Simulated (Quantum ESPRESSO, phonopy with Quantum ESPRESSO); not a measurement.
# BaO (Fm-3m): phonons against volume, part 7 of 8

Wanted: mode Grüneisen parameters of BaO and a free-energy fit over volumes.

Quantum ESPRESSO 7.5; DFT PBE, scalar-relativistic, plane waves, GBRV ultrasoft pseudopotentials.

So far. Step 16 (Lattice dynamics at this volume, V/V0 0.985): The time given is that of the 2 pw.x runs on displaced cells behind this step.

The database entry behind the starting cell differs from later determinations by our own check (about 0.7 % short), so it need not match the best structure at ambient conditions.

### Step 17. Self-consistent run, V/V0 1.03

A tight ground state at this cell gives the energy of this member; its pressure is the stress at this cutoff, which can carry an offset from the finite basis.

This step: DFT PBE, scalar-relativistic, plane waves, GBRV ultrasoft pseudopotentials (Quantum ESPRESSO 7.5).

System of this step: BaO. Symmetry: Fm-3m, No. 225, cubic system. Conventional cell: a = 5.650 Å, b = 5.650 Å, c = 5.650 Å, α = 90.00°, β = 90.00°, γ = 90.00°. Ba has 6 O at 2.82 Å nearest. O has 6 Ba at 2.82 Å nearest. Farther neighbours and most contacts between anions are not listed.

File scf.in:

```
&control
   calculation = 'scf'
   prefix = 'x'
   outdir = './tmp'
   pseudo_dir = './pseudo'
   tprnfor = .true.
   tstress = .true.
/
&system
   ibrav = 0
   nat = 2
   ntyp = 2
   ecutwfc = 45.0
   ecutrho = 270.0
   occupations = 'fixed'
   nbnd = 10
/
&electrons
   conv_thr = 1.0d-12
   mixing_beta = 0.7
   electron_maxstep = 100
/
ATOMIC_SPECIES
 Ba    137.3270  Ba.upf
 O      15.9990  O.upf
CELL_PARAMETERS angstrom
     0.000000000    2.824762448    2.824762448
     2.824762448    0.000000000    2.824762448
     2.824762448    2.824762448    0.000000000
ATOMIC_POSITIONS crystal
 Ba     0.000000000   0.000000000   0.000000000
 O      0.500000000   0.500000000   0.500000000
K_POINTS automatic
 8 8 8 0 0 0
```

On the command line:

```bash
OMP_NUM_THREADS=1 mpirun -n 8 pw.x -nk 8 -in scf.in > scf.out
```

The program printed:

```text
[banner, memory and clock lines left out]
Program PWSCF v.7.5

     Message from routine setup:
     using ibrav=0 with symmetry is DISCOURAGED, use correct ibrav instead

     G-vector sticks info

     bravais-lattice index     =            0
     lattice parameter (alat)  =       7.5491  a.u.
     unit-cell volume          =     304.2092 (a.u.)^3
     number of atoms/cell      =            2
     number of atomic types    =            2
     number of electrons       =        16.00
[...]
Total force =     0.000000     Total SCF correction =     0.000000

     Computing stress (Cartesian axis) and pressure

     negative rho (up, down):  8.663E-02 0.000E+00
          total   stress  (Ry/bohr**3)                   (kbar)     P=      -19.20
  -0.00013055   0.00000000  -0.00000000          -19.20        0.00       -0.00
  -0.00000000  -0.00013055  -0.00000000           -0.00      -19.20       -0.00
  -0.00000000  -0.00000000  -0.00013055           -0.00       -0.00      -19.20

     XML data file, charge density, pseudopotentials, collected wavefunctions
[key lines of the parts left out:]
!    total energy              =    -102.79993860 Ry
convergence has been achieved in  20 iterations
```

The job ended after 5.2 s (8 MPI ranks of Arm Neoverse V1, shared host).

The run ends at a pressure of -1.92 GPa.

### Step 18. Born charges and dielectric tensor

In a polar crystal the Born charges and ε∞ give the long-range dipole term that a finite supercell misses. They are those of this k-mesh and were not tested on a denser one; where the gap is small they converge slowly, and the LO modes with them.

File ph.in:

```
phonons
&inputph
   prefix = 'x'
   outdir = './tmp'
   fildyn = 'x.dyn'
   tr2_ph = 1.0d-18
   epsil = .true.
/
0.000000000 0.000000000 0.000000000
```

scf.in is that of step 17.

On the command line:

```bash
OMP_NUM_THREADS=1 mpirun -n 8 ph.x -nk 8 -in ph.in > ph.out
```

The program printed:

```text
[banner, memory and clock lines left out]
Program PHONON v.7.5

     ./tmp/x.save/

     IMPORTANT: XC functional enforced from input :
     Exchange-correlation= PBE
                           (   1   4   3   4   0   0   0)
     Any further DFT definition will be discarded
     Please, verify this is what you really want

     G-vector sticks info

     Check: negative core charge=   -0.000002

     negative rho (up, down):  8.663E-02 0.000E+00
     Reading collected, re-writing distributed wavefunctions in ./tmp/

     Number and degeneracy of irreps per q-point
[...]
freq (    1) =      -0.034874 [THz] =      -1.163284 [cm-1]
     freq (    2) =      -0.034874 [THz] =      -1.163284 [cm-1]
     freq (    3) =      -0.034874 [THz] =      -1.163284 [cm-1]
     freq (    4) =       1.872630 [THz] =      62.464208 [cm-1]
     freq (    5) =       1.872630 [THz] =      62.464208 [cm-1]
     freq (    6) =       1.872630 [THz] =      62.464208 [cm-1]
 **************************************************************************

     Mode symmetry, O_h (m-3m)  point group:

     freq (   1-   3) =         -1.2  [cm-1]   --> T_1u G_15  G_4- I
     freq (   4-   6) =         62.5  [cm-1]   --> T_1u G_15  G_4- I
```

Wall time 55 s (8 MPI ranks).

The Born charges sum to zero within 0.0014 e; the rest is removed before use. Acoustic frequencies in this log differ from zero by the error of the sum rule, which ph.x does not impose.

### Step 19. A displaced supercell

One atom (for the harmonic constants) or a pair of atoms (for the cubic ones) is moved by a few hundredths of an ångström; the forces on all atoms give a column of force constants. The threshold is tight because the forces are small.

System of this step: BaO. It takes space group Imm2 (No. 44, orthorhombic). The conventional cell has a = 7.990 Å, b = 11.299 Å, c = 7.990 Å, α = 90.00°, β = 90.00°, γ = 90.00°. Nearest to Ba lie 6 O at 2.81 to 2.84 Å. Ba has 6 O at 2.82 Å nearest. Nearest to Ba lie 6 O at 2.82 Å. Nearest to O lie 6 Ba at 2.82 Å. Farther neighbours and most contacts between anions are not listed.

File disp-00001.in:

```
&control
   calculation = 'scf'
   prefix = 'x'
   outdir = './tmp'
   pseudo_dir = './pseudo'
   tprnfor = .true.
   disk_io = 'none'
/
&system
   ibrav = 0
   nat = 16
   ntyp = 2
   ecutwfc = 45.0
   ecutrho = 270.0
   occupations = 'fixed'
   nbnd = 66
/
&electrons
   conv_thr = 1.0d-11
   mixing_beta = 0.7
   electron_maxstep = 100
/
ATOMIC_SPECIES
 Ba    137.3270  Ba.upf
 O      15.9990  O.upf
CELL_PARAMETERS angstrom
     0.000000000    5.649524896    5.649524896
     5.649524896    0.000000000    5.649524896
     5.649524896    5.649524896    0.000000000
ATOMIC_POSITIONS crystal
 Ba     0.002503243   0.000000000   0.000000000
 Ba     0.500000000   0.000000000   0.000000000
 Ba     0.000000000   0.500000000   0.000000000
 Ba     0.500000000   0.500000000   0.000000000
 Ba     0.000000000   0.000000000   0.500000000
 Ba     0.500000000   0.000000000   0.500000000
 Ba     0.000000000   0.500000000   0.500000000
 Ba     0.500000000   0.500000000   0.500000000
 O      0.250000000   0.250000000   0.250000000
 O      0.750000000   0.250000000   0.250000000
 O      0.250000000   0.750000000   0.250000000
 O      0.750000000   0.750000000   0.250000000
 O      0.250000000   0.250000000   0.750000000
 O      0.750000000   0.250000000   0.750000000
 O      0.250000000   0.750000000   0.750000000
 O      0.750000000   0.750000000   0.750000000
K_POINTS automatic
 3 3 3 0 0 0
```

On the command line:

```bash
OMP_NUM_THREADS=1 mpirun -n 4 pw.x -nk 4 -in disp-00001.in > disp-00001.out
```

The program printed:

```text
[banner, memory and clock lines left out]
Program PWSCF v.7.5

     Message from routine setup:
     using ibrav=0 with symmetry is DISCOURAGED, use correct ibrav instead

     G-vector sticks info

     bravais-lattice index     =            0
     lattice parameter (alat)  =      15.0982  a.u.
     unit-cell volume          =    2433.6739 (a.u.)^3
     number of atoms/cell      =           16
     number of atomic types    =            2
     number of electrons       =       128.00
[...]
atom    1 type  1   force =     0.00000000   -0.00230260   -0.00230260
     atom    2 type  1   force =     0.00000000    0.00148968    0.00148968
     atom    3 type  1   force =     0.00094972   -0.00015439    0.00053977
[...]
atom   15 type  2   force =    -0.00000329    0.00015570    0.00015570
     atom   16 type  2   force =     0.00000377   -0.00008614   -0.00008614

     Total force =     0.004563     Total SCF correction =     0.000002
     Message from routine punch:
     Nothing written, as per user request (disk_io='none')
[key lines of the parts left out:]
!    total energy              =    -822.39941877 Ry
convergence has been achieved in  20 iterations
```

It took 2.5 min on 4 MPI ranks.

### Step 20. Lattice dynamics at this volume, V/V0 1.03

This step: DFT PBE, scalar-relativistic, plane waves, GBRV ultrasoft pseudopotentials (phonopy with Quantum ESPRESSO 4.10.0 / 7.5).

Elapsed: 2.5 min, on 8 threads.

No mode is imaginary beyond numerical noise along the path. The highest zone-centre mode (no LO–TO term) moved by -27.5 % for a volume change of +3.0 %.

The time given is that of the 2 pw.x runs on displaced cells behind this step.

### Step 21. Ground state at this cell, V/V0 0.97

A tight ground state at this cell gives the energy of this member; its pressure is the stress at this cutoff, which can carry an offset from the finite basis.

This step: DFT PBE, scalar-relativistic, plane waves, GBRV ultrasoft pseudopotentials (Quantum ESPRESSO 7.5).

System of this step: BaO. The structure is cubic, space group Fm-3m (No. 225). Conventional cell: a = 5.538 Å, b = 5.538 Å, c = 5.538 Å, α = 90.00°, β = 90.00°, γ = 90.00°. Nearest to Ba lie 6 O at 2.77 Å. Nearest to O lie 6 Ba at 2.77 Å. Farther neighbours and most contacts between anions are not listed.

scf.in: that of step 18 with these lines changed.

```diff
@@ -26,5 +26,5 @@
 CELL_PARAMETERS angstrom
-     0.000000000    2.824762448    2.824762448
-     2.824762448    0.000000000    2.824762448
-     2.824762448    2.824762448    0.000000000
+     0.000000000    2.768811782    2.768811782
+     2.768811782    0.000000000    2.768811782
+     2.768811782    2.768811782    0.000000000
 ATOMIC_POSITIONS crystal
```

On the command line:

```bash
OMP_NUM_THREADS=1 mpirun -n 8 pw.x -nk 8 -in scf.in > scf.out
```

The program printed:

```text
[banner, memory and clock lines left out]
Program PWSCF v.7.5

     Message from routine setup:
     using ibrav=0 with symmetry is DISCOURAGED, use correct ibrav instead

     G-vector sticks info

     bravais-lattice index     =            0
     lattice parameter (alat)  =       7.3996  a.u.
     unit-cell volume          =     286.4883 (a.u.)^3
     number of atoms/cell      =            2
     number of atomic types    =            2
     number of electrons       =        16.00
[...]
Total force =     0.000000     Total SCF correction =     0.000000

     Computing stress (Cartesian axis) and pressure

     negative rho (up, down):  8.581E-02 0.000E+00
          total   stress  (Ry/bohr**3)                   (kbar)     P=       22.53
   0.00015313  -0.00000000   0.00000000           22.53       -0.00        0.00
  -0.00000000   0.00015313   0.00000000           -0.00       22.53        0.00
   0.00000000   0.00000000   0.00015313            0.00        0.00       22.53

     XML data file, charge density, pseudopotentials, collected wavefunctions
[key lines of the parts left out:]
!    total energy              =    -102.79980975 Ry
convergence has been achieved in  17 iterations
```

Run time: 3.7 s. Hardware: 8 MPI ranks.

The run ends at a pressure of 2.25 GPa.

### Step 22. Zone-centre response

In a polar crystal the Born charges and ε∞ give the long-range dipole term that a finite supercell misses. They are those of this k-mesh and were not tested on a denser one; where the gap is small they converge slowly, and the LO modes with them.

ph.in is that of step 18.

scf.in is that of step 21.

On the command line:

```bash
OMP_NUM_THREADS=1 mpirun -n 8 ph.x -nk 8 -in ph.in > ph.out
```

The program printed:

```text
[banner, memory and clock lines left out]
Program PHONON v.7.5

     ./tmp/x.save/

     IMPORTANT: XC functional enforced from input :
     Exchange-correlation= PBE
                           (   1   4   3   4   0   0   0)
     Any further DFT definition will be discarded
     Please, verify this is what you really want

     G-vector sticks info

     Check: negative core charge=   -0.000002

     negative rho (up, down):  8.581E-02 0.000E+00
     Reading collected, re-writing distributed wavefunctions in ./tmp/

     Number and degeneracy of irreps per q-point
[...]
freq (    1) =      -0.028373 [THz] =      -0.946417 [cm-1]
     freq (    2) =      -0.028373 [THz] =      -0.946417 [cm-1]
     freq (    3) =      -0.028373 [THz] =      -0.946417 [cm-1]
     freq (    4) =       3.173067 [THz] =     105.842119 [cm-1]
     freq (    5) =       3.173067 [THz] =     105.842119 [cm-1]
     freq (    6) =       3.173067 [THz] =     105.842119 [cm-1]
 **************************************************************************

     Mode symmetry, O_h (m-3m)  point group:

     freq (   1-   3) =         -0.9  [cm-1]   --> T_1u G_15  G_4- I
     freq (   4-   6) =        105.8  [cm-1]   --> T_1u G_15  G_4- I
```

Run time: 40 s. Hardware: 8 MPI ranks; 5.3 min of CPU time.

The Born charges sum to zero within 0.0015 e; the rest is removed before use. Acoustic frequencies in this log differ from zero by the error of the sum rule, which ph.x does not impose.

### Step 23. Forces on a displaced cell

One atom (for the harmonic constants) or a pair of atoms (for the cubic ones) is moved by a few hundredths of an ångström; the forces on all atoms give a column of force constants. The threshold is tight because the forces are small.

System of this step: BaO. It takes space group Imm2 (No. 44, orthorhombic). The conventional cell has a = 7.831 Å, b = 11.075 Å, c = 7.831 Å, α = 90.00°, β = 90.00°, γ = 90.00°. Ba has 6 O at 2.75 to 2.78 Å nearest. Nearest to Ba lie 6 O at 2.77 Å. Ba has 6 O at 2.77 Å nearest. O has 6 Ba at 2.77 Å nearest. Farther neighbours and most contacts between anions are not listed.

disp-00001.in: that of step 19 with these lines changed.

```diff
@@ -26,7 +26,7 @@
 CELL_PARAMETERS angstrom
-     0.000000000    5.649524896    5.649524896
-     5.649524896    0.000000000    5.649524896
-     5.649524896    5.649524896    0.000000000
+     0.000000000    5.537623564    5.537623564
+     5.537623564    0.000000000    5.537623564
+     5.537623564    5.537623564    0.000000000
 ATOMIC_POSITIONS crystal
- Ba     0.002503243   0.000000000   0.000000000
+ Ba     0.002553828   0.000000000   0.000000000
  Ba     0.500000000   0.000000000   0.000000000
```

On the command line:

```bash
OMP_NUM_THREADS=1 mpirun -n 4 pw.x -nk 4 -in disp-00001.in > disp-00001.out
```

The program printed:

```text
[banner, memory and clock lines left out]
Program PWSCF v.7.5

     Message from routine setup:
     using ibrav=0 with symmetry is DISCOURAGED, use correct ibrav instead

     G-vector sticks info

     bravais-lattice index     =            0
     lattice parameter (alat)  =      14.7992  a.u.
     unit-cell volume          =    2291.9064 (a.u.)^3
     number of atoms/cell      =           16
     number of atomic types    =            2
     number of electrons       =       128.00
[...]
atom    1 type  1   force =     0.00000000   -0.00276502   -0.00276502
     atom    2 type  1   force =    -0.00000000    0.00163627    0.00163627
     atom    3 type  1   force =     0.00102780   -0.00017279    0.00060825
[...]
atom   15 type  2   force =    -0.00000234    0.00010266    0.00010266
     atom   16 type  2   force =     0.00000455   -0.00009307   -0.00009307

     Total force =     0.005216     Total SCF correction =     0.000001
     Message from routine punch:
     Nothing written, as per user request (disk_io='none')
[key lines of the parts left out:]
!    total energy              =    -822.39835326 Ry
convergence has been achieved in  18 iterations
```

It took 1.7 min on 4 MPI ranks.

### Step 24. Lattice dynamics at this volume, V/V0 0.97

This step: DFT PBE, scalar-relativistic, plane waves, GBRV ultrasoft pseudopotentials (phonopy with Quantum ESPRESSO 4.10.0 / 7.5).

Elapsed: 1.9 min, on 8 threads.

Phonopy, LO-TO term from ph.x's tensors. Phonon branches along the path, in cm⁻¹:

| point | branch 1 | branch 2 | branch 3 | branch 4 | branch 5 | branch 6 |
| --- | --- | --- | --- | --- | --- | --- |
| Γ | 0 | 0 | 0 | 106 | 106 | 397 |
| X | 81 | 81 | 130 | 133 | 133 | 188 |
| U | 74 | 113 | 124 | 159 | 207 | 228 |
| jump to K | 74 | 113 | 124 | 159 | 207 | 228 |
| Γ | 0 | 0 | 0 | 106 | 106 | 397 |
| L | 62 | 62 | 161 | 219 | 219 | 382 |
| W | 93 | 115 | 115 | 197 | 197 | 199 |
| X | 81 | 81 | 130 | 133 | 133 | 188 |

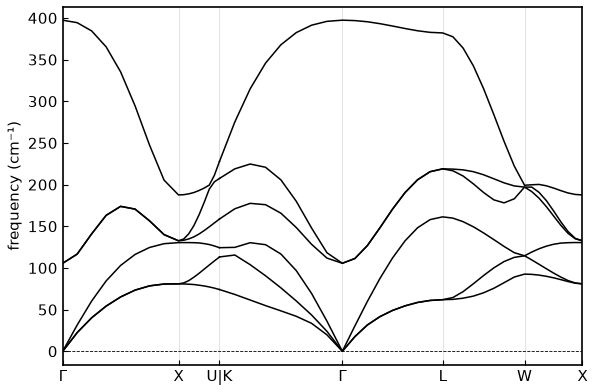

Phonon branches along the path.

No mode is imaginary beyond numerical noise along the path. The highest zone-centre mode (no LO–TO term) moved by +23.2 % for a volume change of -3.0 %.

The time given is that of the 2 pw.x runs on displaced cells behind this step.

### Step 25. Self-consistent run, V/V0 1.045

A tight ground state at this cell gives the energy of this member; its pressure is the stress at this cutoff, which can carry an offset from the finite basis.

This step: DFT PBE, scalar-relativistic, plane waves, GBRV ultrasoft pseudopotentials (Quantum ESPRESSO 7.5).

System of this step: BaO. The structure is cubic, space group Fm-3m (No. 225). The conventional cell has a = 5.677 Å, b = 5.677 Å, c = 5.677 Å, α = 90.00°, β = 90.00°, γ = 90.00°. Ba has 6 O at 2.84 Å nearest. Nearest to O lie 6 Ba at 2.84 Å. Farther neighbours and most contacts between anions are not listed.

scf.in: that of step 22 with these lines changed.

```diff
@@ -26,5 +26,5 @@
 CELL_PARAMETERS angstrom
-     0.000000000    2.768811782    2.768811782
-     2.768811782    0.000000000    2.768811782
-     2.768811782    2.768811782    0.000000000
+     0.000000000    2.838408855    2.838408855
+     2.838408855    0.000000000    2.838408855
+     2.838408855    2.838408855    0.000000000
 ATOMIC_POSITIONS crystal
```

On the command line:

```bash
OMP_NUM_THREADS=1 mpirun -n 8 pw.x -nk 8 -in scf.in > scf.out
```

The program printed:

```text
[banner, memory and clock lines left out]
Program PWSCF v.7.5

     Message from routine setup:
     using ibrav=0 with symmetry is DISCOURAGED, use correct ibrav instead

     G-vector sticks info

     bravais-lattice index     =            0
     lattice parameter (alat)  =       7.5856  a.u.
     unit-cell volume          =     308.6395 (a.u.)^3
     number of atoms/cell      =            2
     number of atomic types    =            2
     number of electrons       =        16.00
[...]
Total force =     0.000000     Total SCF correction =     0.000000

     Computing stress (Cartesian axis) and pressure

     negative rho (up, down):  8.682E-02 0.000E+00
          total   stress  (Ry/bohr**3)                   (kbar)     P=      -27.61
  -0.00018768  -0.00000000   0.00000000          -27.61       -0.00        0.00
  -0.00000000  -0.00018768   0.00000000           -0.00      -27.61        0.00
   0.00000000   0.00000000  -0.00018768            0.00        0.00      -27.61

     XML data file, charge density, pseudopotentials, collected wavefunctions
[key lines of the parts left out:]
!    total energy              =    -102.79924951 Ry
convergence has been achieved in  19 iterations
```

Wall time 5 s (8 MPI ranks); 39 s of CPU time.

The run ends at a pressure of -2.76 GPa.

### Step 26. Zone-centre response

In a polar crystal the Born charges and ε∞ give the long-range dipole term that a finite supercell misses. They are those of this k-mesh and were not tested on a denser one; where the gap is small they converge slowly, and the LO modes with them.

ph.in is that of step 22.

scf.in is that of step 25.

On the command line:

```bash
OMP_NUM_THREADS=1 mpirun -n 8 ph.x -nk 8 -in ph.in > ph.out
```

The program printed:

```text
[banner, memory and clock lines left out]
Program PHONON v.7.5

     ./tmp/x.save/

     IMPORTANT: XC functional enforced from input :
     Exchange-correlation= PBE
                           (   1   4   3   4   0   0   0)
     Any further DFT definition will be discarded
     Please, verify this is what you really want

     G-vector sticks info

     Check: negative core charge=   -0.000002

     negative rho (up, down):  8.682E-02 0.000E+00
     Reading collected, re-writing distributed wavefunctions in ./tmp/

     Number and degeneracy of irreps per q-point
[...]
freq (    1) =      -0.036756 [THz] =      -1.226059 [cm-1]
     freq (    2) =      -0.036756 [THz] =      -1.226059 [cm-1]
     freq (    3) =      -0.036756 [THz] =      -1.226059 [cm-1]
     freq (    4) =       1.426254 [THz] =      47.574723 [cm-1]
     freq (    5) =       1.426254 [THz] =      47.574723 [cm-1]
     freq (    6) =       1.426254 [THz] =      47.574723 [cm-1]
 **************************************************************************

     Mode symmetry, O_h (m-3m)  point group:

     freq (   1-   3) =         -1.2  [cm-1]   --> T_1u G_15  G_4- I
     freq (   4-   6) =         47.6  [cm-1]   --> T_1u G_15  G_4- I
```

Elapsed: 55 s, on 8 MPI ranks.

ε∞:

```
4.17 0.00 0.00
0.00 4.17 0.00
0.00 0.00 4.17
```

The Born charges sum to zero within 0.0014 e; the rest is removed before use. Acoustic frequencies in this log differ from zero by the error of the sum rule, which ph.x does not impose.

(Part 7 of 8 ends here.)

[Logs are printed without paths, hosts, clocks, repeated set-up lines and the standing remarks that a program may print on its own settings, such as how far it seeks lower states.]

[Hosts, paths, dates, database ids (printed as entryN), source tags and the programs' standing remarks are cut or masked in the printed files.]

[A step with changed settings may run another functional than the one named; its input shows which.]

[Of the runs on displaced cells, only some may be shown.]
